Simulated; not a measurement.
**LiTaF6 (R-3): H_i (6-fold void), q = 0**

One charge state (0) of a hydrogen interstitial in LiTaF6 (R-3), run in a cell of 64 host atoms with 1 H put in.

Program: an electronic-structure code. Level of theory: plane-wave PAW DFT, PBEsol; relaxation and single points of a defect supercell. Results are calculated unless marked as measured.

## Step 1: Starting point

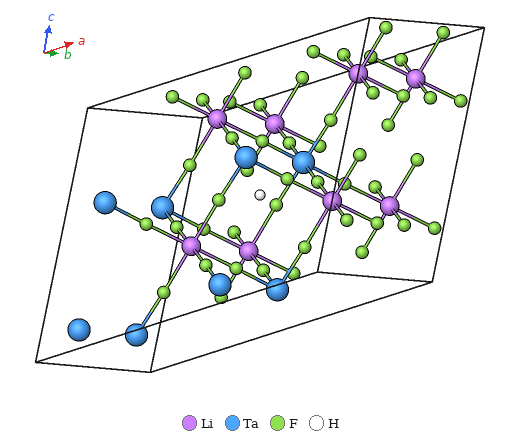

The starting structure, seen slightly off an axis (lithium purple, tantalum blue, fluorine green, hydrogen white). Bonds to atoms that aren't drawn are left out.

The cell holds 65 atoms: 8 Li, 8 Ta, 48 F and 1 H. Its edges and angles: a = 11.134 Å, b = 11.134 Å, c = 11.134 Å, α = 60.0°, β = 60.0°, γ = 60.0°. It derives from LiTaF6 (space group R-3). Nearest the centre at fractional (0.403, 0.403, 0.403): H65 at 0.00 Å, F36 at 2.19 Å, F13 at 2.19 Å, F19 at 2.19 Å, Ta58 at 2.65 Å, F40 at 2.86 Å, F23 at 2.86 Å, F14 at 2.86 Å.

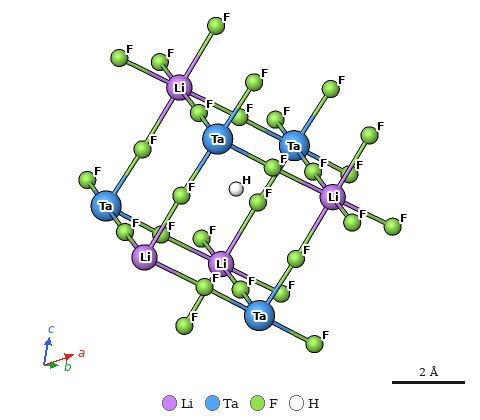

The atoms within 5 Å of the centre.

Structure file:

```xyz
65
Lattice="5.5634 3.2120 9.0934 -5.5634 3.2120 9.0934 0.0000 -6.4240 9.0934" Properties=species:S:1:pos:R:3 pbc="T T T"
Li    0.0000    0.0000    6.8200
Ta    0.0000    0.0000    0.0000
F     1.4170   -0.8578    7.9924
F    -1.4514   -0.7983    7.9924
F     0.0343    1.6561    7.9924
F    -1.4170    0.8578    5.6477
F     1.4514    0.7983    5.6477
F    -0.0343   -1.6561    5.6477
Li    0.0000   -3.2120   11.3667
Ta    0.0000   -3.2120    4.5467
F     1.4170   -4.0698   12.5391
F    -1.4514   -4.0103   12.5391
F     0.0343   -1.5559   12.5391
F    -1.4170   -2.3542   10.1944
F     1.4514   -2.4137   10.1944
F    -0.0343   -4.8681   10.1944
Li   -2.7817    1.6060   11.3667
Ta   -2.7817    1.6060    4.5467
F    -1.3646    0.7482   12.5391
F    -4.2331    0.8077   12.5391
F    -2.7474    3.2621   12.5391
F    -4.1987    2.4638   10.1944
F    -1.3303    2.4043   10.1944
F    -2.8160   -0.0501   10.1944
Li   -2.7817   -1.6060   15.9134
Ta   -2.7817   -1.6060    9.0934
F    -1.3646   -2.4638   17.0858
F    -4.2331   -2.4043   17.0858
F    -2.7474    0.0501   17.0858
F    -4.1987   -0.7482   14.7411
F    -1.3303   -0.8077   14.7411
F    -2.8160   -3.2621   14.7411
Li    2.7817    1.6060   11.3667
Ta    2.7817    1.6060    4.5467
F     4.1987    0.7482   12.5391
F     1.3303    0.8077   12.5391
F     2.8160    3.2621   12.5391
F     1.3646    2.4638   10.1944
F     4.2331    2.4043   10.1944
F     2.7474   -0.0501   10.1944
Li    2.7817   -1.6060   15.9134
Ta    2.7817   -1.6060    9.0934
F     4.1987   -2.4638   17.0858
F     1.3303   -2.4043   17.0858
F     2.8160    0.0501   17.0858
F     1.3646   -0.7482   14.7411
F     4.2331   -0.8077   14.7411
F     2.7474   -3.2621   14.7411
Li    0.0000    3.2120   15.9134
Ta    0.0000    3.2120    9.0934
F     1.4170    2.3542   17.0858
F    -1.4514    2.4137   17.0858
F     0.0343    4.8681   17.0858
F    -1.4170    4.0698   14.7411
F     1.4514    4.0103   14.7411
F    -0.0343    1.5559   14.7411
Li    0.0000    0.0000   20.4601
Ta    0.0000    0.0000   13.6401
F     1.4170   -0.8578   21.6325
F    -1.4514   -0.7983   21.6325
F     0.0343    1.6561   21.6325
F    -1.4170    0.8578   19.2878
F     1.4514    0.7983   19.2878
F    -0.0343   -1.6561   19.2878
H     0.0000    0.0000   10.9942
```

Known beforehand: the electronic dielectric constant, 2.05, and the static one, 6.02, computed on the host (DFPT, PBEsol).

The cell's shortest repeat is 11.1 Å.

The run is spin-polarised, with the moment locked to 1 μB.

## Step 2: Relaxation, PBEsol

Random displacements of about 0.05 Å break the site symmetry at the start, so that the relaxation can reach a distorted minimum if there is one. Forces are taken at one point at (¼, ¼, ¼). The electron count is odd, so at least one spin is unpaired; this run locks the moment at 1 μB.

File q0_M1.relax/input.yaml:

```yaml
crystal:
  lattice:
    - [2.78168807, 1.60600837, 4.54669953]
    - [-2.78168807, 1.60600837, 4.54669953]
    - [0.0, -3.21201669, 4.54669955]
  atoms:
    - { symbol: Li, position: [0.5, 0.5, 0.5] }
    - { symbol: Ta, position: [0.0, 0.0, 0.0] }
    - { symbol: F, position: [0.75164076, 0.24222292, 0.76398312] }
    - { symbol: F, position: [0.24222292, 0.76398312, 0.75164076] }
    - { symbol: F, position: [0.76398312, 0.75164076, 0.24222292] }
    - { symbol: F, position: [0.24835924, 0.75777708, 0.23601688] }
    - { symbol: F, position: [0.75777708, 0.23601688, 0.24835924] }
    - { symbol: F, position: [0.23601688, 0.24835924, 0.75777708] }
  supercell: [2, 2, 2]
  defects:
    - { interstitial: { symbol: H, position: [0.403011, 0.403011, 0.403011] } }
basis:
  ecutwfc: 420
  xc_grid: 2
hamiltonian:
  xc: pbesol
kpoints:
  mp_grid: { grid: [1, 1, 1], shift: [0.25, 0.25, 0.25] }
magnetization:
  spin_polarized: true
  initial_magnetization: 1
  spin_locking: { lock_magnetization: hard }
scf:
  occupations: { method: fixed }
  max_iter: 100
output:
  forces: true
  charged_corrections: { epsilon: 2.05, static_epsilon: 6.02 }
relax:
  f_tol: 0.02
  max_steps: 80
  random_displacement: { amplitude: 0.05, seed: 3575 }
checkpoint:
  write: "../q0_M1.relax.run"
  compress: false
  write_wavefunctions: true
  write_every: 100000
```

Run with:

```console
dft run input.yaml --threads 4 --pin off --max-ram 6594MiB --backend cpu --events-out ev --progress --plain --runs-dir out
```

Numbers of over 12 decimals in the logs are rounded to 6 here.

Output:

```text
[... repeated set-up lines and file paths are left out, and long positions are rounded to six places ...]
Engine: dft, aarch64-unknown-linux-gnu
Pseudopotentials: kind: paw
Pseudopotential: Li, paw, valence charge 3, recommended cutoff 420 eV (normal), Li.paw
Pseudopotential: Ta, paw, valence charge 13, recommended cutoff 420 eV (normal), Ta.paw
Pseudopotential: F, paw, valence charge 7, recommended cutoff 420 eV (normal), F.paw
Pseudopotential: H, paw, valence charge 1, recommended cutoff 420 eV (normal), H.paw
Functional definition: PBEsol
  exchange = pbesol_x
  correlation = pbesol_c
Crystal: 65 atoms, lattice volume = 974.976 Å³
Basis set: ecut = 420 eV, 19063 PW (Γ), exchange–correlation on 150×150×150 points (8 copies of the dense FFT grid, shifted against one another)
Bands: 298, of which v1, the nominal top of the filled ones, is band 233 counted from 1 (232 counted from 0)
Symmetry: 1 space group operations
k-points: 1
Non-local potential: Li, projectors of the file, l = 0: 3, l = 1: 2, l = 2: 1
Non-local potential: Ta, projectors of the file, l = 0: 3, l = 1: 2, l = 2: 2, l = 3: 1
Non-local potential: F, projectors of the file, l = 0: 2, l = 1: 2, l = 2: 1
Non-local potential: H, projectors of the file, l = 0: 2, l = 1: 1
PAW form: soft (Blöchl's): semilocal exchange-correlation on the pseudo side does not see the compensation charge
PAW frozen core: Ta, regenerated for the run's functional, and the local potential with it (the file was generated under x = pbe(κ = 0.804, μ = 0.219515), c = pbe(β = 0.066725))
PAW frozen core: F, regenerated for the run's functional, and the local potential with it (the file was generated under x = pbe(κ = 0.804, μ = 0.219515), c = pbe(β = 0.066725))
PAW one-centre angular grid: Li, 110 points (default); XC on 64 Gauss nodes
PAW one-centre angular grid: Ta, 590 points (default); XC on 64 Gauss nodes
PAW one-centre angular grid: F, 110 points (default); XC on 64 Gauss nodes
PAW one-centre angular grid: H, 110 points (default); XC on 64 Gauss nodes
Initial density: superposition of atomic densities (chi_scale 0.1, normalization cell, long waves kept (reshape's long-wave potential 0.14 eV rms))
Starting moments: Σ|m| = 1 μB on 65 of 65 sites
Initial wavefunctions: pseudopotential atomic-orbital guess
Functional: x = pbesol(κ = 0.804, μ = 0.123457), c = pbesol(β = 0.046)
SCF iter   1: F=—  HF=-118596.695059 eV  |F-HF|=—  |Δ(HF+E_count)|=         —  Δρ=3.51e-2 (↑3.51e-2 ↓3.46e-2)  dr2=6.23e1  dr2_m=4.43e-1  M=1.000 μB ∫|m|=1.073 μB  β_m=0.30  ethr=3.10e-3  ⟨swp⟩=5.0  Hψ=1794  notcnv=0  defer=108
preconditioner: auto → Resta (q_TF=auto, 2.412 Å⁻¹)  ε∞=3.5  [insulator: Δε(μ)=0.887 eV  Ē_g=14.694 eV  n_scr=258 (ndim 8)  ℏωp=23.3 eV  f_vac=0.194  ε∞_Penn≈3.5]
spin=Collinear: Resta preconditioning applied to the charge; magnetization (m = ρ↑ − ρ↓) channel mixes plain (no charge-response kernel on spin).
SCF iter   2: F=—  HF=-118585.684790 eV  |F-HF|=—  |Δ(HF+E_count)|=    1.10e1  Δρ=1.74e-2 (↑1.73e-2 ↓1.74e-2)  dr2=1.24e1  dr2_m=2.58e-1  M=1.000 μB ∫|m|=1.070 μB  β_m=0.39  ethr=3.10e-3  ⟨swp⟩=3.0  Hψ=945  notcnv=0  defer=114
SCF iter   3: F=—  HF=-118583.267545 eV  |F-HF|=—  |Δ(HF+E_count)|=    2.42e0  Δρ=8.72e-3 (↑8.72e-3 ↓8.59e-3)  dr2=2.94e0  dr2_m=7.16e-2  M=1.000 μB ∫|m|=1.055 μB  β_m=0.53  ethr=2.66e-3  ⟨swp⟩=2.5  Hψ=791  notcnv=0  defer=121
SCF iter   4: F=—  HF=-118582.814923 eV  |F-HF|=—  |Δ(HF+E_count)|=   4.53e-1  Δρ=2.04e-3 (↑2.04e-3 ↓1.98e-3)  dr2=2.89e-1  dr2_m=8.87e-4  M=1.000 μB ∫|m|=1.032 μB  β_m=0.74  ethr=6.32e-4  ⟨swp⟩=3.0  Hψ=1089  notcnv=0  defer=115
SCF iter   5: F=—  HF=-118582.902609 eV  |F-HF|=—  |Δ(HF+E_count)|=   8.77e-2  Δρ=1.36e-3 (↑1.34e-3 ↓1.36e-3)  dr2=6.07e-2  dr2_m=1.13e-4  M=1.000 μB ∫|m|=1.025 μB  β_m=0.68  ethr=6.22e-5  ⟨swp⟩=2.5  Hψ=794  notcnv=0  defer=127
SCF iter   6: F=—  HF=-118582.918049 eV  |F-HF|=—  |Δ(HF+E_count)|=   1.54e-2  Δρ=4.60e-4 (↑4.60e-4 ↓4.60e-4)  dr2=7.91e-3  dr2_m=9.44e-5  M=1.000 μB ∫|m|=1.025 μB  β_m=0.74  ethr=1.31e-5  ⟨swp⟩=2.5  Hψ=870  notcnv=0  defer=127
SCF iter   7: F=—  HF=-118582.936445 eV  |F-HF|=—  |Δ(HF+E_count)|=   1.84e-2  Δρ=1.45e-4 (↑1.37e-4 ↓1.45e-4)  dr2=9.78e-4  dr2_m=9.56e-6  M=1.000 μB ∫|m|=1.024 μB  β_m=0.85  ethr=1.70e-6  ⟨swp⟩=2.0  Hψ=874  notcnv=0  defer=127
SCF iter   8: F=—  HF=-118582.938600 eV  |F-HF|=—  |Δ(HF+E_count)|=   2.16e-3  Δρ=1.17e-4 (↑1.17e-4 ↓1.14e-4)  dr2=3.67e-4  dr2_m=4.36e-7  M=1.000 μB ∫|m|=1.024 μB  β_m=0.68  ethr=2.10e-7  ⟨swp⟩=2.0  Hψ=873  notcnv=0  defer=127
SCF iter   9: F=-118582.938629 eV  HF=-118582.938604 eV  |F-HF|=2.50e-5  |Δ(HF+E_count)|=   3.50e-6  Δρ=1.53e-5 (↑1.53e-5 ↓1.42e-5)  dr2=8.23e-6  dr2_m=6.94e-8  M=1.000 μB ∫|m|=1.024 μB  ethr=2.15e-9  ⟨swp⟩=3.0  Hψ=2032  notcnv=0
SCF 1 converged in 9 iterations: F = -118582.938629 eV  dr2 = 8.23e-6
  greatest PAW one-centre occupation: 1.000 electrons in one spin orbital (limit 2), on the Ta atom at site 9 (counted from 0), in its partial waves of l = 0
relax step   1: F+E_penalty+E_count = -118582.93862865 eV  Δ(F+E_penalty+E_count) = +0.000e0 eV  max|allowed force component| = 3.410e0 eV/Å  Δτ_max = 0.0000 Å  (9 SCF iters, dr2 threshold 1.00e-5 eV, accepted)
[... the SCF cycles and remarks between the steps are left out from here to the last step ...]
relax step   2: F+E_penalty+E_count = -118584.05577138 eV  Δ(F+E_penalty+E_count) = -1.117e0 eV  max|allowed force component| = 1.182e0 eV/Å  Δτ_max = 0.1991 Å  (7 SCF iters, dr2 threshold 1.00e-4 eV, accepted)
relax step   3: F+E_penalty+E_count = -118584.23443262 eV  Δ(F+E_penalty+E_count) = -1.787e-1 eV  max|allowed force component| = 1.797e-1 eV/Å  Δτ_max = 0.1831 Å  (7 SCF iters, dr2 threshold 8.74e-5 eV, accepted)
relax step   4: F+E_penalty+E_count = -118584.26596573 eV  Δ(F+E_penalty+E_count) = -3.153e-2 eV  max|allowed force component| = 6.557e-2 eV/Å  Δτ_max = 0.2000 Å  (8 SCF iters, dr2 threshold 2.02e-6 eV, accepted)
relax step   5: F+E_penalty+E_count = -118584.27266503 eV  Δ(F+E_penalty+E_count) = -6.699e-3 eV  max|allowed force component| = 2.165e-2 eV/Å  Δτ_max = 0.1403 Å  (9 SCF iters, accepted)
SCF iter   1: F=—  HF=-118584.259911 eV  |F-HF|=—  |Δ(HF+E_count)|=         —  Δρ=4.38e-4 (↑4.38e-4 ↓3.82e-4)  dr2=5.17e-4  dr2_m=1.18e-3  M=1.000 μB ∫|m|=1.015 μB  β_m=0.30  ethr=6.97e-7  ⟨swp⟩=6.5  Hψ=1603  notcnv=0  defer=125
SCF iter   2: F=—  HF=-118584.263799 eV  |F-HF|=—  |Δ(HF+E_count)|=   3.89e-3  Δρ=3.24e-4 (↑3.24e-4 ↓2.67e-4)  dr2=2.58e-4  dr2_m=6.22e-4  M=1.000 μB ∫|m|=1.015 μB  β_m=0.65  ethr=1.11e-7  ⟨swp⟩=2.0  Hψ=811  notcnv=0  defer=109
SCF iter   3: F=—  HF=-118584.271718 eV  |F-HF|=—  |Δ(HF+E_count)|=   7.92e-3  Δρ=4.48e-5 (↑4.48e-5 ↓3.55e-5)  dr2=3.91e-5  dr2_m=1.86e-6  M=1.000 μB ∫|m|=1.015 μB  β_m=0.61  ethr=5.55e-8  ⟨swp⟩=3.5  Hψ=1098  notcnv=0  defer=83
SCF iter   4: F=—  HF=-118584.272990 eV  |F-HF|=—  |Δ(HF+E_count)|=   1.27e-3  Δρ=1.37e-5 (↑1.27e-5 ↓1.37e-5)  dr2=6.13e-6  dr2_m=2.20e-7  M=1.000 μB ∫|m|=1.015 μB  β_m=0.70  ethr=8.41e-9  ⟨swp⟩=2.0  Hψ=936  notcnv=0  defer=84
SCF iter   5: F=—  HF=-118584.273031 eV  |F-HF|=—  |Δ(HF+E_count)|=   4.19e-5  Δρ=4.73e-6 (↑3.28e-6 ↓4.73e-6)  dr2=9.06e-7  dr2_m=3.14e-8  M=1.000 μB ∫|m|=1.015 μB  β_m=0.85  ethr=1.32e-9  ⟨swp⟩=2.5  Hψ=864  notcnv=0  defer=83
SCF iter   6: F=—  HF=-118584.273045 eV  |F-HF|=—  |Δ(HF+E_count)|=   1.32e-5  Δρ=2.22e-6 (↑2.22e-6 ↓2.20e-6)  dr2=1.63e-7  dr2_m=2.26e-9  M=1.000 μB ∫|m|=1.015 μB  β_m=0.81  ethr=1.95e-10  ⟨swp⟩=3.0  Hψ=904  notcnv=0  defer=83
SCF iter   7: F=-118584.273045 eV  HF=-118584.273045 eV  |F-HF|=1.10e-8  |Δ(HF+E_count)|=   3.07e-7  Δρ=1.25e-6 (↑1.25e-6 ↓1.18e-6)  dr2=4.04e-8  dr2_m=5.17e-10  M=1.000 μB ∫|m|=1.015 μB  ethr=2.15e-11  ⟨swp⟩=4.0  Hψ=1682  notcnv=0
SCF 6 converged in 7 iterations: F = -118584.273045 eV  dr2 = 4.04e-8
relax step   6: F+E_penalty+E_count = -118584.27304488 eV  Δ(F+E_penalty+E_count) = -3.798e-4 eV  max|allowed force component| = 2.895e-3 eV/Å  Δτ_max = 0.0243 Å  (7 SCF iters, accepted)
NSCF: frozen V_eff on 1 k-points
the band table was solved once a step of the walk had ended and its energy, with any forces and stress, was formed, with the checks that follow a solve (2333 applications of the Hamiltonian). They found nothing against the state; [...]
SCF converged after 7 iterations
Stability checked in part: among states of this total moment the steps that led to this state did not find it unstable. No probe was made; neither looks for a lower state of another moment (fixed_total_moment; see scf.lower_state_search)
Magnetization: 1.0000 μB (233.0000 up, 232.0000 down)
Absolute magnetization: 1.0156 μB (∫|ρ↑−ρ↓|, with the PAW one-centre terms)
Spin contamination: 0.0005 ħ² per cell (⟨S²⟩ above its minimum at these occupations)
Per-site moments (μB) at R_I (Å): [(-2.9173264899116226e-5, 0.836821), (6.056641951514568e-6, 0.786248), (0.00394894, 0.786583), [... 62 left out ...]
Free energy (F): -118584.273045 eV
Harris-Foulkes:  -118584.273045 eV  (|F-HF|=1.10e-8)
Internal energy: -118584.273045 eV  (E = F + TS)
E sigma→0 (E₀):  -118584.273045 eV
Fermi energy:    1.598926 (↑ 1.598926, ↓ -0.953740) eV
--- Per-component energies (eV) ---
  E_band       = -6051.774115
  E_kinetic    = 12942.932186
  E_local      = -47524.405922  (includes V_loc(G=0)·N_el)
  E_nonlocal   = 3411.943950
  E_hartree    = 17933.025223
  E_xc         = -5570.868109
  E_vxc        = -6573.968990  (∫ρ·V_xc dr)
  E_paw        = -75633.709934  (= ΣΔE_a)
  E_vpaw       = -4174.434009  (= ΣTr[D̂ρ^β])
  E_aug_tail   = 0.098537  (compensation charges beyond the density's cutoff)
  E_ewald      = -24147.035394
  E_core_change = 3.746418  (= ΣΔE_core)
  E_smearing   = -0.000000  (= −TS)
  E_closure    = -0.000000  (closes the sum)
  Σ components = -118584.273045   (vs F -118584.273045, Δ=0.00e0)
--- Forces (eV/Å), atoms counted from 1 ---
  atom   1  Li     0.00042906    -0.00013151     0.00074994
  atom   2  Ta     0.00031341     0.00010797    -0.00059802
  [... 10 atoms left out ...]
  atom  13  F     -0.00017856    -0.00030053    -0.00090632
  atom  14  F      0.00040170     0.00026707     0.00066402
  [... 4 atoms left out ...]
  atom  19  F     -0.00072912     0.00011288    -0.00092340
  [... 3 atoms left out ...]
  atom  23  F     -0.00071327    -0.00058789     0.00108603
  atom  24  F      0.00019849     0.00025988     0.00017484
  [... 11 atoms left out ...]
  atom  36  F      0.00064071     0.00013614    -0.00130201
  [... 1 atom left out ...]
  atom  38  F      0.00058505    -0.00076399     0.00103053
  [... 1 atom left out ...]
  atom  40  F     -0.00004932     0.00047887     0.00067596
  [... 17 atoms left out ...]
  atom  58  Ta    -0.00100669    -0.00019791    -0.00289502
  [... 6 atoms left out ...]
  atom  65  H     -0.00087247     0.00008881    -0.00224606
  max |Σ_I F_I| component: 1.17e-5 eV/Å
--- Band table (eV) ---
  k-point 0 ↑: bands = ["-67.0556", "-67.0551", "-67.0550", "-67.0548", [... 290 left out ...] "12.5496", "12.5615", "12.7707", "12.7713"]
  k-point 0 ↓: bands = ["-67.0554", "-67.0548", "-67.0548", "-67.0546", [... 290 left out ...] "12.5616", "12.7688", "12.7913", "12.7918"]
--- Relaxed structure (6 steps of the walk, 6 accepted, 0 SCFs on fresh bases) ---
  F+E_penalty+E_count = -118584.27304488 eV   max|allowed force component| = 2.895e-3 eV/Å
  atoms:
    - { symbol: Li, position: [0.249917, 0.250139, 0.250746] }
    - { symbol: Ta, position: [-2.5314952141466062e-5, 0.000259, 0.000800] }
    [... 10 atoms left out ...]
    - { symbol: F, position: [0.381905, 0.376651, 0.622327] }
    - { symbol: F, position: [0.121636, 0.379311, 0.620877] }
    [... 4 atoms left out ...]
    - { symbol: F, position: [0.377195, 0.621910, 0.381912] }
    [... 3 atoms left out ...]
    - { symbol: F, position: [0.378409, 0.620151, 0.122517] }
    - { symbol: F, position: [0.117477, 0.624261, 0.380303] }
    [... 11 atoms left out ...]
    - { symbol: F, position: [0.622692, 0.381870, 0.377529] }
    [... 1 atom left out ...]
    - { symbol: F, position: [0.623375, 0.379498, 0.118973] }
    [... 1 atom left out ...]
    - { symbol: F, position: [0.619673, 0.122195, 0.380592] }
    [... 17 atoms left out ...]
    - { symbol: Ta, position: [0.500272, 0.500550, 0.501116] }
    [... 6 atoms left out ...]
    - { symbol: H, position: [0.375391, 0.375177, 0.376005] }
```

Elapsed: 2.5 min, on 4 threads of Arm Neoverse V2, shared host; peak memory 3.2 GiB.

Step by step:

| step | energy less that of the first step (eV) | largest force component (eV/Å) |
| --- | --- | --- |
| 1 | 0.0000 | 3.4101 |
| 2 | -1.1171 | 1.1822 |
| 3 | -1.2958 | 0.1797 |
| 4 | -1.3273 | 0.0656 |
| 5 | -1.3340 | 0.0216 |
| 6 | -1.3344 | 0.0029 |

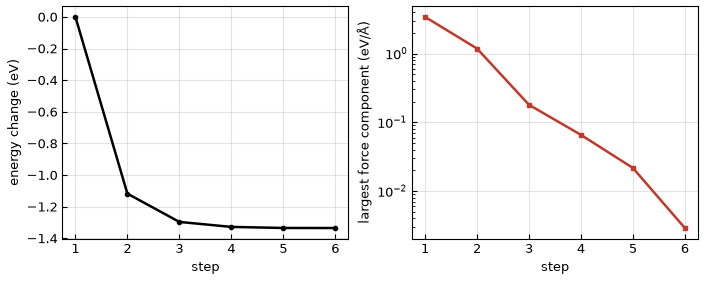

Energy and largest force along the relaxation.

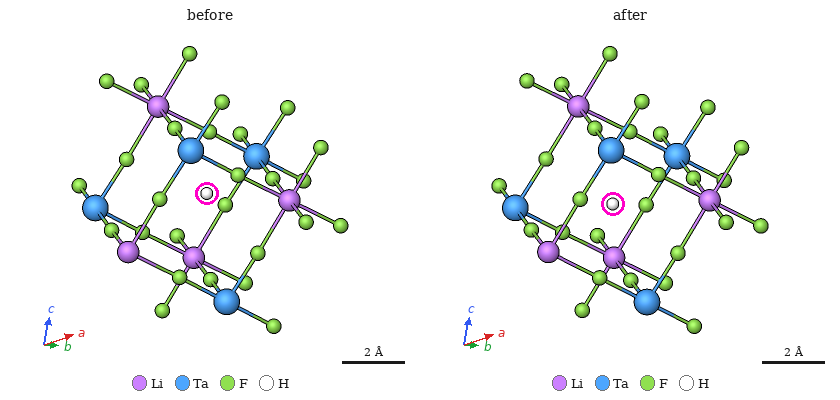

Before and after: the atoms that start within 5 Å of the centre. H65, which moves most, is ringed if it is among them.

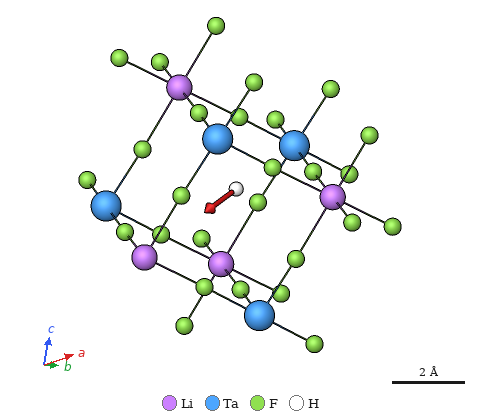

Displacements in the relaxation from the typed sites near the centre, exaggerated, the mean shift taken out; the longest in the cell stands for 0.75 Å.

The atoms that moved most (Å, from the sites as typed, ahead of the random displacement, the mean shift of all atoms taken out):

| atom | dx | dy | dz | length |
| --- | --- | --- | --- | --- |
| H65 | 0.002 | 0.000 | -0.746 | 0.746 |
| F36 | 0.011 | -0.002 | 0.033 | 0.034 |
| F40 | 0.022 | -0.007 | 0.016 | 0.028 |
| F14 | -0.015 | -0.021 | 0.011 | 0.028 |
| F46 | -0.008 | -0.009 | 0.024 | 0.027 |
| F19 | 0.004 | 0.012 | 0.023 | 0.026 |
| F56 | 0.003 | -0.004 | 0.026 | 0.026 |
| F23 | -0.013 | 0.021 | 0.004 | 0.025 |

The largest force component ends at 0.0029 eV/Å, within the tolerance of 0.02 eV/Å. The energy fell by 1.33 eV, counted from the randomly displaced start.

Neighbours of H65 at the end:

| atom | distance (Å) |
| --- | --- |
| F40 | 2.767 |
| F23 | 2.774 |
| F14 | 2.775 |
| F13 | 2.788 |
| F19 | 2.791 |
| F4 | 2.798 |
| F3 | 2.799 |
| F36 | 2.800 |
| F5 | 2.806 |
| F38 | 2.810 |
| F15 | 2.820 |
| F24 | 2.821 |

[end of part 1 of 2]

[Logs are printed without paths, hosts, clocks, repeated set-up lines and the standing remarks that a program may print on its own settings, such as how far it seeks lower states.]

[Hosts, paths, dates, database ids (printed as entryN), source tags and the programs' standing remarks are cut or masked in the printed files.]

[A defect's name tells the site on which it was built; relaxed atoms can leave that site.]

[For some hosts the program warned that the k-mesh of the response run may be too coarse for force constants and the static dielectric constant; such warnings are not shown here.]
